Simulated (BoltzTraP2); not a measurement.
# SnSeS: the thermopower peaks and the band gap

SnSeS, trigonal, space group P3m1 (No. 156); a = 3.734 Å and c = 6.108 Å. Bands from the unnamed code with LDA, interpolated and summed by BoltzTraP2 with a constant relaxation time.

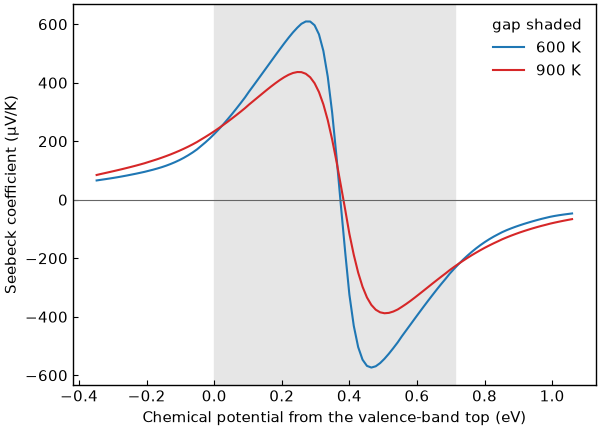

At 600 K S reaches 609 µV/K on the hole side of the gap and −574 µV/K on the electron side. It passes through zero at 0.37 eV, where the parts of holes and electrons cancel, close to the middle of the gap. The rule of Goldsmid and Sharp, E_g ≈ 2e|S|T at the largest |S|, gives 0.73 eV; the gap of these bands is 0.71 eV. LDA tends to make gaps too small, and the peaks with them. Spin–orbit coupling is left out; it would split the bands at the edges, which can change the curves for holes most. The run says nothing on whether this crystal structure is the stable one.

Unless a measurement is named, the values are calculated.

Wall times in the study that this comes from, which may hold more runs than are used here (LDA, SnSeS, 3 atoms), all on 2 threads of Intel Xeon Platinum 8488C (Sapphire Rapids), shared host:

| program | run | k-mesh | cutoff | dense mesh | wall time |
| --- | --- | --- | --- | --- | --- |
| unnamed code | SCF | 9×9×4 | 420 eV | – | 2.8 s |
| unnamed code | SCF, dense-mesh levels and bands, from a saved state | 9×9×4 | 420 eV | 18×18×10 | 18 s |
| BoltzTraP2 | BoltzTraP2 interpolation and integration | – | – | 18×18×10 | 3.8 s |
